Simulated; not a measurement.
**Run report: Mg3CO3, single-point calculation (part 1 of 2)**

Mg3CO3 (slab, 7 atoms in the cell), computed with DFT PBE, scalar-relativistic, plane waves, PAW, PAW set soft_1, spin-polarised.

The structure derives from an entry of the Crystallography Open Database. Figures and captions count atoms from 1; the log counts them from 0 in places.

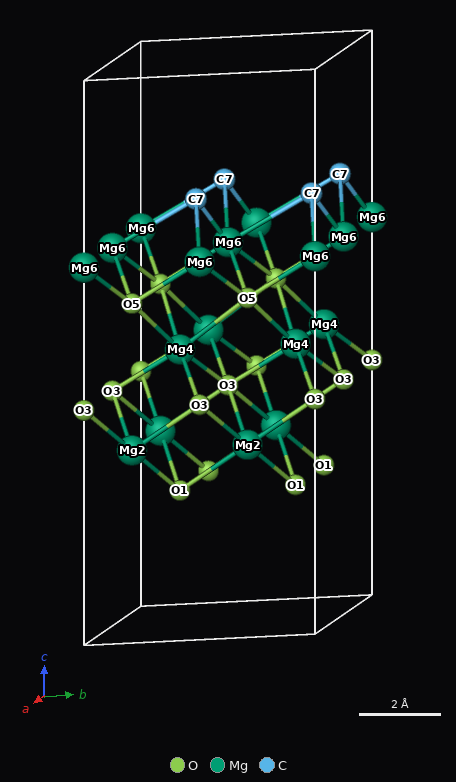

*The structure as given in the input (ball-and-stick view of the 2 × 2 repeat of the cell, with the vacuum cut short, seen slightly off an axis; atoms are numbered from 1 in the order of the input). An atom can appear more than once, as a periodic image.*

Input file:
```yaml
crystal:
  lattice:
    - [3.0085896345, 0.0, 0.0]
    - [-1.5042948172, 2.605515053, 0.0]
    - [0.0, 0.0, 23.0789991983]
  atoms:
    - { symbol: O, position: [0.3333333333, 0.6666666667, 0.1733177408] }
    - { symbol: Mg, position: [0.6666666667, 0.3333333333, 0.2265371878] }
    - { symbol: O, position: [0.0, 0.0, 0.2797566348] }
    - { symbol: Mg, position: [0.3333333333, 0.6666666667, 0.3281901435] }
    - { symbol: O, position: [0.6666666667, 0.3333333333, 0.3878522578] }
    - { symbol: Mg, position: [0.0, 0.0, 0.4367173425] }
    - { symbol: C, position: [0.2222222222, -0.2222222222, 0.4904458422], spin: 2.0 }
basis:
  ecutwfc: 420
kpoints:
  mp_grid: { grid: [9, 9, 1] }
hamiltonian:
  xc: pbe
  pseudopotentials: { kind: paw, paw: { folder: soft_1 } }
scf:
  occupations: { method: gaussian, width: 0.05 }
output:
  forces: true
  eigenvalues: true
  populations: true
  write_density: true
  write_potential: true
  elf: true
  volumetric_format: npy
magnetization:
  spin_polarized: true
efield:
  axis: 3
  dipole_correction: true
  ramp_width: 0.04
```

Hardware: 2 threads of AMD EPYC (Zen 5), 32 GiB of memory available, shared host.

Launched with:
```bash
dft run input.yaml --threads 2 --pin off --max-ram 6144MiB --backend cpu --events-out ev --progress --plain --runs-dir out
```

Log:
```
Engine: dft, x86_64-unknown-linux-gnu
Pseudopotentials: kind: paw
Pseudopotential: O, paw, valence charge 6, recommended cutoff 420 eV (normal), [file]
Pseudopotential: Mg, paw, valence charge 10, recommended cutoff 420 eV (normal), [file]
Pseudopotential: C, paw, valence charge 4, recommended cutoff 420 eV (normal), [file]
Functional definition: PBE
  parameter kappa = 0.804
  parameter beta = 0.06672455060314922
  exchange = pbe_x(kappa = kappa, mu = beta*pi^2/3)
  correlation = pbe_c(beta = beta)
Crystal: 7 atoms, lattice volume = 180.915 Å³
Basis set: ecut = 420 eV, 3413 PW (Γ), exchange–correlation on 48×48×320 points (8 copies of the dense FFT grid, shifted against one another)
Bands: 34, of which v1, the nominal top of the filled ones, is band 26 counted from 1 (25 counted from 0)
Symmetry: 2 space group operations
k-points: 25 of 81 (time reversal used)
Non-local potential: O, projectors of the file, l = 0: 2, l = 1: 2, l = 2: 1
Non-local potential: Mg, projectors of the file, l = 0: 3, l = 1: 2, l = 2: 1
Non-local potential: C, projectors of the file, l = 0: 2, l = 1: 2, l = 2: 1
PAW form: soft (Blöchl's): semilocal exchange-correlation on the pseudo side does not see the compensation charge
PAW one-centre angular grid: O, 110 points (default); XC on 64 Gauss nodes
PAW one-centre angular grid: Mg, 110 points (default); XC on 64 Gauss nodes
PAW one-centre angular grid: C, 110 points (default); XC on 64 Gauss nodes
Initial density: superposition of atomic densities (neutral atoms: chi_scale 0, normalization atom)
Starting moments: Σ|m| = 2 μB on 1 of 7 sites
Initial wavefunctions: pseudopotential atomic-orbital guess
Functional: x = pbe(κ = 0.804, μ = 0.2195149727645171), c = pbe(β = 0.06672455060314922)
SCF iter   1: F=—  HF=-7727.010970 eV  |F-HF|=—  |Δ(HF+E_count)|=         —  Δρ=5.51e-2 (↑5.51e-2 ↓5.20e-2)  dr2=6.33e1  dr2_m=1.50e-1  M=1.420 μB ∫|m|=1.423 μB  β_m=0.30  ethr=3.10e-3  p=0.000 e·Å  D=1.57e-6 V/Å  ΔV_dip=-0.00 eV  dr2_dipole=2.44e1  V_vac-E_F(+/−)=9.14/9.14 eV  ⟨swp⟩=11.0  Hψ=9883  notcnv=0  defer=10
efield: sawtooth ramp at fractional position 0.8119 (placed from the atoms, in the widest stretch of the axis that holds none; the zero of the levels goes with the place), width 0.0400; the density the first Hamiltonian is built on has a dipole p = 0.000 e·Å; the dipole correction subtracts the counter field D = 1.57e-6 V/Å, which shifts the + side's vacuum level by -0.00 eV against the − side's; the planar-averaged density in the ramp window peaks in size at 8.9e-6 e/Å³
preconditioner: auto → LDOS  [metal: Δε(μ)=0.023 eV  Ē_g=14.541 eV  σ=0.050 eV  W_gap=0.26  n_scr=16 (ndim 8)  ℏωp=14.6 eV  f_vac=0.562  D(μ)=3.52/eV (n_scr^D=12)]
spin=Collinear: LDOS preconditioning applied to the charge; magnetization (m = ρ↑ − ρ↓) channel mixes plain (no charge-response kernel on spin).
SCF iter   2: F=—  HF=-7833.970341 eV  |F-HF|=—  |Δ(HF+E_count)|=    1.07e2  Δρ=1.69e-1 (↑1.53e-1 ↓1.69e-1)  dr2=2.09e3  dr2_m=8.25e-1  M=0.174 μB ∫|m|=0.383 μB  β_m=0.30  ethr=3.10e-3  p=1.202 e·Å  D=1.20e0 V/Å  ΔV_dip=-27.75 eV  dr2_dipole=1.18e3  V_vac-E_F(+/−)=-1.81/25.94 eV  ⟨swp⟩=13.3  Hψ=7947  notcnv=0  defer=170  κ⁻¹=1.0e0(r=1)
SCF iter   3: F=—  HF=-7722.897881 eV  |F-HF|=—  |Δ(HF+E_count)|=    1.11e2  Δρ=4.32e-2 (↑4.32e-2 ↓3.32e-2)  dr2=7.27e1  dr2_m=2.00e-1  M=1.615 μB ∫|m|=1.620 μB  β_m=1.00  ethr=3.10e-3  p=0.138 e·Å  D=1.38e-1 V/Å  ΔV_dip=-3.18 eV  dr2_dipole=3.22e1  V_vac-E_F(+/−)=7.83/11.02 eV  ⟨swp⟩=8.9  Hψ=6698  notcnv=0  defer=119  κ⁻¹=1.1e-3(r=2)
SCF iter   4: F=—  HF=-7723.355893 eV  |F-HF|=—  |Δ(HF+E_count)|=   4.58e-1  Δρ=3.68e-2 (↑3.68e-2 ↓3.23e-2)  dr2=4.94e1  dr2_m=1.09e-1  M=0.788 μB ∫|m|=0.796 μB  β_m=0.30  ethr=3.10e-3  p=0.102 e·Å  D=1.02e-1 V/Å  ΔV_dip=-2.36 eV  dr2_dipole=2.23e1  V_vac-E_F(+/−)=6.90/9.25 eV  ⟨swp⟩=5.0  Hψ=3065  notcnv=0  defer=160  κ⁻¹=3.7e-4(r=3)
SCF iter   5: F=—  HF=-7721.644088 eV  |F-HF|=—  |Δ(HF+E_count)|=    1.71e0  Δρ=1.27e-2 (↑1.27e-2 ↓9.63e-3)  dr2=3.02e0  dr2_m=5.59e-2  M=1.257 μB ∫|m|=1.263 μB  β_m=1.00  ethr=3.10e-3  p=0.126 e·Å  D=1.26e-1 V/Å  ΔV_dip=-2.92 eV  dr2_dipole=1.34e0  V_vac-E_F(+/−)=7.14/10.05 eV  ⟨swp⟩=4.1  Hψ=3102  notcnv=0  defer=149  κ⁻¹=6.3e-5(r=4)
SCF iter   6: F=—  HF=-7721.748009 eV  |F-HF|=—  |Δ(HF+E_count)|=   1.04e-1  Δρ=1.43e-2 (↑1.43e-2 ↓1.21e-2)  dr2=7.13e0  dr2_m=1.33e-2  M=1.346 μB ∫|m|=1.354 μB  β_m=1.00  ethr=3.10e-3  p=0.134 e·Å  D=1.34e-1 V/Å  ΔV_dip=-3.08 eV  dr2_dipole=3.08e0  V_vac-E_F(+/−)=7.08/10.16 eV  ⟨swp⟩=3.3  Hψ=2687  notcnv=0  defer=149  κ⁻¹=1.1e-5(r=5)
SCF iter   7: F=—  HF=-7721.664725 eV  |F-HF|=—  |Δ(HF+E_count)|=   8.33e-2  Δρ=4.33e-3 (↑4.33e-3 ↓1.87e-3)  dr2=2.74e-1  dr2_m=4.17e-3  M=1.264 μB ∫|m|=1.273 μB  β_m=0.30  ethr=3.10e-3  p=0.130 e·Å  D=1.30e-1 V/Å  ΔV_dip=-3.00 eV  dr2_dipole=1.28e-1  V_vac-E_F(+/−)=6.99/9.99 eV  ⟨swp⟩=2.4  Hψ=1847  notcnv=0  defer=148  κ⁻¹=3.4e-6(r=6)
SCF iter   8: F=—  HF=-7721.669974 eV  |F-HF|=—  |Δ(HF+E_count)|=   5.25e-3  Δρ=4.65e-3 (↑4.65e-3 ↓2.91e-3)  dr2=6.00e-1  dr2_m=2.55e-3  M=1.257 μB ∫|m|=1.267 μB  β_m=1.20  ethr=5.27e-4  p=0.140 e·Å  D=1.40e-1 V/Å  ΔV_dip=-3.23 eV  dr2_dipole=2.70e-1  V_vac-E_F(+/−)=6.78/10.01 eV  ⟨swp⟩=3.6  Hψ=2615  notcnv=0  defer=158
Mixer restart at iter 8: flushing history
spin-set hold released at iteration 8 (site moments contracting): the magnetisation degrees of freedom join the quasi-Newton model from the next iteration; the mixer history was flushed
SCF iter   9: F=—  HF=-7721.668097 eV  |F-HF|=—  |Δ(HF+E_count)|=   1.88e-3  Δρ=3.99e-3 (↑3.99e-3 ↓1.81e-3)  dr2=3.91e-1  dr2_m=2.48e-3  M=1.285 μB ∫|m|=1.295 μB  β_m=0.52  ethr=5.27e-4  p=0.141 e·Å  D=1.41e-1 V/Å  ΔV_dip=-3.25 eV  dr2_dipole=1.80e-1  V_vac-E_F(+/−)=6.76/10.01 eV  ⟨swp⟩=2.3  Hψ=1888  notcnv=0  defer=143
density mixer auto → msr1: a metal under ldos (density of states about μ 1.91 of a free-electron gas's, 16 screened modes)
SCF iter  10: F=—  HF=-7721.675254 eV  |F-HF|=—  |Δ(HF+E_count)|=   7.16e-3  Δρ=6.33e-3 (↑6.31e-3 ↓6.33e-3)  dr2=1.54e-2  dr2_m=6.55e-2  M=1.529 μB ∫|m|=1.540 μB  β_m=0.40  ethr=5.27e-4  p=0.146 e·Å  D=1.47e-1 V/Å  ΔV_dip=-3.38 eV  dr2_dipole=6.66e-3  V_vac-E_F(+/−)=6.64/10.02 eV  ⟨swp⟩=2.4  Hψ=2114  notcnv=0  defer=143
SCF iter  11: F=-7721.723456 eV  HF=-7721.721225 eV  |F-HF|=2.23e-3  |Δ(HF+E_count)|=   4.60e-2  Δρ=1.09e-2 (↑1.09e-2 ↓1.03e-2)  dr2=5.37e-2  dr2_m=1.72e-1  M=1.873 μB ∫|m|=1.885 μB  β_m=0.31  ethr=2.96e-5  p=0.147 e·Å  D=1.47e-1 V/Å  ΔV_dip=-3.39 eV  dr2_dipole=1.96e-2  V_vac-E_F(+/−)=6.62/10.01 eV  ⟨swp⟩=2.7  Hψ=2751  notcnv=0  defer=146
SCF iter  12: F=-7721.598619 eV  HF=-7721.752659 eV  |F-HF|=1.54e-1  |Δ(HF+E_count)|=   3.14e-2  Δρ=1.21e-2 (↑1.11e-2 ↓1.21e-2)  dr2=1.64e-1  dr2_m=2.18e-1  M=2.025 μB ∫|m|=2.038 μB  β_m=0.34  ethr=2.96e-5  p=0.145 e·Å  D=1.45e-1 V/Å  ΔV_dip=-3.34 eV  dr2_dipole=8.10e-2  V_vac-E_F(+/−)=6.59/9.94 eV  ⟨swp⟩=2.1  Hψ=2265  notcnv=0  defer=135  recentre
SCF iter  13: F=-7721.830388 eV  HF=-7721.754462 eV  |F-HF|=7.59e-2  |Δ(HF+E_count)|=   1.80e-3  Δρ=1.20e-2 (↑1.20e-2 ↓1.03e-2)  dr2=7.42e-3  dr2_m=2.04e-1  M=2.025 μB ∫|m|=2.037 μB  β_m=0.73  ethr=2.96e-5  p=0.141 e·Å  D=1.41e-1 V/Å  ΔV_dip=-3.24 eV  dr2_dipole=5.98e-4  V_vac-E_F(+/−)=6.68/9.92 eV  ⟨swp⟩=1.8  Hψ=1696  notcnv=0  defer=138
SCF iter  14: F=-7721.798928 eV  HF=-7721.845307 eV  |F-HF|=4.64e-2  |Δ(HF+E_count)|=   9.08e-2  Δρ=8.34e-3 (↑6.45e-3 ↓8.34e-3)  dr2=6.41e-2  dr2_m=8.93e-2  M=2.123 μB ∫|m|=2.143 μB  β_m=0.47  ethr=1.43e-5  p=0.135 e·Å  D=1.35e-1 V/Å  ΔV_dip=-3.12 eV  dr2_dipole=2.73e-2  V_vac-E_F(+/−)=6.63/9.75 eV  ⟨swp⟩=3.3  Hψ=3002  notcnv=0  defer=146
SCF iter  15: F=-7721.284038 eV  HF=-7721.897919 eV  |F-HF|=6.14e-1  |Δ(HF+E_count)|=   5.26e-2  Δρ=5.24e-3 (↑1.42e-3 ↓5.24e-3)  dr2=4.37e-1  dr2_m=8.55e-3  M=2.180 μB ∫|m|=2.214 μB  β_m=0.17  ethr=1.43e-5  p=0.130 e·Å  D=1.30e-1 V/Å  ΔV_dip=-3.00 eV  dr2_dipole=1.95e-1  V_vac-E_F(+/−)=6.53/9.54 eV  ⟨swp⟩=3.5  Hψ=3292  notcnv=0  defer=150  recentre
SCF iter  16: F=-7721.836226 eV  HF=-7721.873023 eV  |F-HF|=3.68e-2  |Δ(HF+E_count)|=   2.49e-2  Δρ=5.27e-3 (↑4.05e-3 ↓5.27e-3)  dr2=3.76e-2  dr2_m=3.56e-2  M=2.146 μB ∫|m|=2.173 μB  β_m=0.56  ethr=1.43e-5  p=0.132 e·Å  D=1.32e-1 V/Å  ΔV_dip=-3.05 eV  dr2_dipole=1.65e-2  V_vac-E_F(+/−)=6.65/9.70 eV  ⟨swp⟩=2.6  Hψ=2551  notcnv=0  defer=144
SCF iter  17: F=-7721.807440 eV  HF=-7721.885972 eV  |F-HF|=7.85e-2  |Δ(HF+E_count)|=   1.29e-2  Δρ=2.37e-3 (↑5.78e-4 ↓2.37e-3)  dr2=5.65e-2  dr2_m=2.50e-3  M=2.173 μB ∫|m|=2.213 μB  β_m=0.56  ethr=1.43e-5  p=0.128 e·Å  D=1.28e-1 V/Å  ΔV_dip=-2.96 eV  dr2_dipole=2.60e-2  V_vac-E_F(+/−)=6.62/9.58 eV  ⟨swp⟩=3.3  Hψ=2980  notcnv=0  defer=145  recentre
SCF iter  18: F=-7721.876961 eV  HF=-7721.885249 eV  |F-HF|=8.29e-3  |Δ(HF+E_count)|=   7.23e-4  Δρ=1.80e-3 (↑8.33e-4 ↓1.80e-3)  dr2=7.76e-3  dr2_m=2.12e-3  M=2.157 μB ∫|m|=2.196 μB  β_m=0.78  ethr=1.43e-5  p=0.127 e·Å  D=1.27e-1 V/Å  ΔV_dip=-2.94 eV  dr2_dipole=3.16e-3  V_vac-E_F(+/−)=6.67/9.61 eV  ⟨swp⟩=1.8  Hψ=2137  notcnv=0  defer=146
SCF iter  19: F=-7721.871336 eV  HF=-7721.887033 eV  |F-HF|=1.57e-2  |Δ(HF+E_count)|=   1.78e-3  Δρ=7.46e-4 (↑7.46e-4 ↓7.25e-4)  dr2=1.14e-2  dr2_m=5.01e-4  M=2.099 μB ∫|m|=2.143 μB  β_m=0.89  ethr=1.43e-5  p=0.124 e·Å  D=1.24e-1 V/Å  ΔV_dip=-2.86 eV  dr2_dipole=5.22e-3  V_vac-E_F(+/−)=6.69/9.55 eV  ⟨swp⟩=2.5  Hψ=2350  notcnv=0  defer=148
SCF iter  20: F=-7721.882972 eV  HF=-7721.887304 eV  |F-HF|=4.33e-3  |Δ(HF+E_count)|=   2.71e-4  Δρ=4.19e-4 (↑3.10e-4 ↓4.19e-4)  dr2=3.18e-3  dr2_m=7.83e-5  M=2.092 μB ∫|m|=2.135 μB  β_m=0.92  ethr=1.43e-5  p=0.125 e·Å  D=1.25e-1 V/Å  ΔV_dip=-2.89 eV  dr2_dipole=1.37e-3  V_vac-E_F(+/−)=6.67/9.56 eV  ⟨swp⟩=1.6  Hψ=1646  notcnv=0  defer=144
SCF iter  21: F=-7721.887046 eV  HF=-7721.887328 eV  |F-HF|=2.81e-4  |Δ(HF+E_count)|=   2.35e-5  Δρ=2.44e-4 (↑7.32e-5 ↓2.44e-4)  dr2=2.33e-4  dr2_m=2.84e-5  M=2.093 μB ∫|m|=2.136 μB  β_m=0.79  ethr=6.11e-6  p=0.125 e·Å  D=1.25e-1 V/Å  ΔV_dip=-2.89 eV  dr2_dipole=9.33e-5  V_vac-E_F(+/−)=6.67/9.56 eV  ⟨swp⟩=1.8  Hψ=1916  notcnv=0  defer=145
SCF iter  22: F=-7721.887327 eV  HF=-7721.887335 eV  |F-HF|=7.88e-6  |Δ(HF+E_count)|=   7.41e-6  Δρ=1.06e-4 (↑4.24e-5 ↓1.06e-4)  dr2=1.58e-5  dr2_m=6.03e-6  M=2.096 μB ∫|m|=2.139 μB  β_m=0.75  ethr=4.48e-7  p=0.125 e·Å  D=1.25e-1 V/Å  ΔV_dip=-2.89 eV  dr2_dipole=2.61e-6  V_vac-E_F(+/−)=6.66/9.56 eV  ⟨swp⟩=2.0  Hψ=2131  notcnv=0  defer=144
SCF iter  23: F=-7721.887334 eV  HF=-7721.887339 eV  |F-HF|=4.47e-6  |Δ(HF+E_count)|=   3.41e-6  Δρ=2.12e-5 (↑1.82e-5 ↓2.12e-5)  dr2=3.84e-6  dr2_m=2.72e-7  M=2.098 μB ∫|m|=2.140 μB  β_m=0.72  ethr=3.04e-8  p=0.125 e·Å  D=1.25e-1 V/Å  ΔV_dip=-2.89 eV  dr2_dipole=1.45e-6  V_vac-E_F(+/−)=6.67/9.56 eV  ⟨swp⟩=2.4  Hψ=2392  notcnv=0  defer=144
SCF iter  24: F=-7721.887338 eV  HF=-7721.887339 eV  |F-HF|=7.21e-7  |Δ(HF+E_count)|=   2.31e-7  Δρ=8.84e-6 (↑6.72e-6 ↓8.84e-6)  dr2=6.37e-7  dr2_m=6.13e-8  M=2.098 μB ∫|m|=2.140 μB  β_m=0.71  ethr=7.38e-9  p=0.125 e·Å  D=1.25e-1 V/Å  ΔV_dip=-2.89 eV  dr2_dipole=2.68e-7  V_vac-E_F(+/−)=6.67/9.56 eV  ⟨swp⟩=2.2  Hψ=2070  notcnv=0  defer=144
SCF iter  25: F=-7721.887339 eV  HF=-7721.887339 eV  |F-HF|=2.06e-8  |Δ(HF+E_count)|=   1.15e-7  Δρ=2.87e-6 (↑2.43e-6 ↓2.87e-6)  dr2=1.18e-8  dr2_m=8.52e-9  M=2.097 μB ∫|m|=2.140 μB  β_m=0.78  ethr=1.92e-10  p=0.125 e·Å  D=1.25e-1 V/Å  ΔV_dip=-2.89 eV  dr2_dipole=1.14e-9  V_vac-E_F(+/−)=6.67/9.56 eV  ⟨swp⟩=25.0  Hψ=17391  notcnv=0
iter 26 met the thresholds in force, and the SCF goes on: an eigenvalue changes by 1.34 meV, over its tolerance of 0.50 meV (output.eigenvalues, Limitations)
SCF iter  26: F=-7721.887339 eV  HF=-7721.887339 eV  |F-HF|=1.66e-9  |Δ(HF+E_count)|=   3.39e-8  Δρ=1.32e-6 (↑1.27e-6 ↓1.32e-6)  dr2=3.64e-9  dr2_m=1.63e-9  M=2.097 μB ∫|m|=2.140 μB  β_m=0.75  ethr=2.26e-11  p=0.125 e·Å  D=1.25e-1 V/Å  ΔV_dip=-2.89 eV  dr2_dipole=3.16e-11  V_vac-E_F(+/−)=6.67/9.56 eV  ⟨swp⟩=12.4  Hψ=11366  notcnv=0
SCF iter  27: F=-7721.887339 eV  HF=-7721.887339 eV  |F-HF|=2.03e-10  |Δ(HF+E_count)|=   4.91e-9  Δρ=4.85e-7 (↑4.85e-7 ↓4.65e-7)  dr2=5.85e-10  dr2_m=2.08e-10  M=2.097 μB ∫|m|=2.140 μB  ethr=7.01e-12  p=0.125 e·Å  D=1.25e-1 V/Å  ΔV_dip=-2.89 eV  dr2_dipole=1.78e-11  V_vac-E_F(+/−)=6.67/9.56 eV  ⟨swp⟩=9.0  Hψ=10788  notcnv=0
SCF 1 converged in 27 iterations: F = -7721.887339 eV  dr2 = 5.85e-10
  greatest PAW one-centre occupation: 1.000 electrons in one spin orbital (limit 2), on the Mg atom at site 5 (counted from 0), in its partial waves of l = 1
```

Run time: the PBE single point behind this (7 atoms in its input) took 15 s on 2 threads of AMD EPYC 9R45 (Zen 5). The machine was shared, and the program was a development build.
